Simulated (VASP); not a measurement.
**SnSe (slab): density, localisation and related maps**

```cif
data_structure
_symmetry_space_group_name_H-M 'P 1'
_symmetry_Int_Tables_number 1
_cell_length_a 4.3100
_cell_length_b 4.3180
_cell_length_c 23.8958
_cell_angle_alpha 90.000
_cell_angle_beta 90.000
_cell_angle_gamma 90.000
_cell_volume 444.71
loop_
_atom_site_label
_atom_site_type_symbol
_atom_site_fract_x
_atom_site_fract_y
_atom_site_fract_z
_atom_site_occupancy
Sn1 Sn 0.50000 0.25000 0.31386 1
Sn2 Sn 0.00000 0.75000 0.44122 1
Sn3 Sn 0.00000 0.25000 0.55878 1
Sn4 Sn 0.50000 0.75000 0.68614 1
Se1 Se 0.00000 0.75000 0.32562 1
Se2 Se 0.50000 0.25000 0.42946 1
Se3 Se 0.50000 0.75000 0.57054 1
Se4 Se 0.00000 0.25000 0.67438 1
```

Not relaxed (largest force 0.3 eV/Å).

All numbers below come from Kohn-Sham DFT of a periodic cell, PW91, VASP PAW PBE potentials, recommended in VASP.

In a PAW calculation such maps are meaningful between the atoms, not at the nuclei.

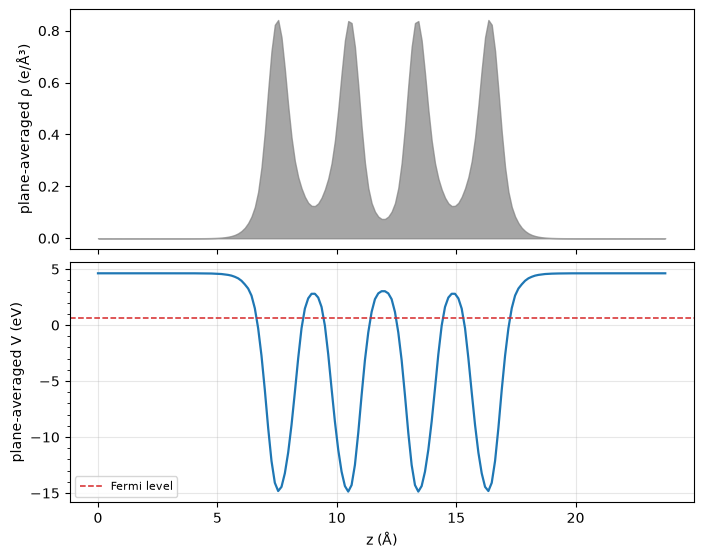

Figure 1. Plane average of the electrostatic potential energy of an electron and of the valence electron density across the slab.

Question: How far above the Fermi level of the calculation is the vacuum level?

Answer: 4.0 eV. The slab has a gap, so the Fermi level lies inside it and this isn't a work function in the metallic sense.

Question: How thick is the slab, and how wide the vacuum?

Answer: The outermost nuclei are 8.9 Å apart, in 4 atomic planes; the vacuum between periodic images is 15.0 Å wide.

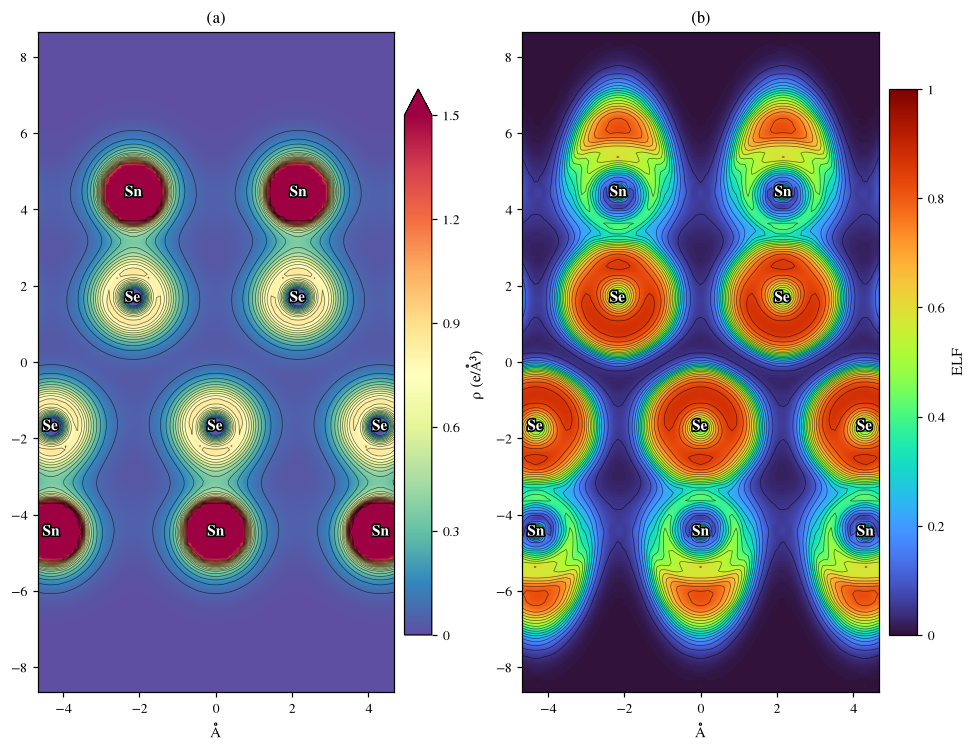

Figure 2. (a) valence pseudo-density; (b) electron localisation function on the (100) plane of the calculation cell, a cut from vacuum to vacuum.

Question: What do the fields say about this system?

Answer:
- The section cuts through Sn and Se sites.
- Sn–Se (2.76 Å): ρ at the midpoint is about 0.36 e/Å³; the ELF is about 0.60 at the midpoint and 0.35 at its lowest between the atoms.
- The density dies away to nearly zero in the vacuum.

Cost: the VASP run behind this took 6.6 min (wall time) on one MPI rank of Intel Xeon Platinum 8375C (Ice Lake). Command: `mpirun -np 1 vasp_std > vasp.out`. The host was shared with other jobs.
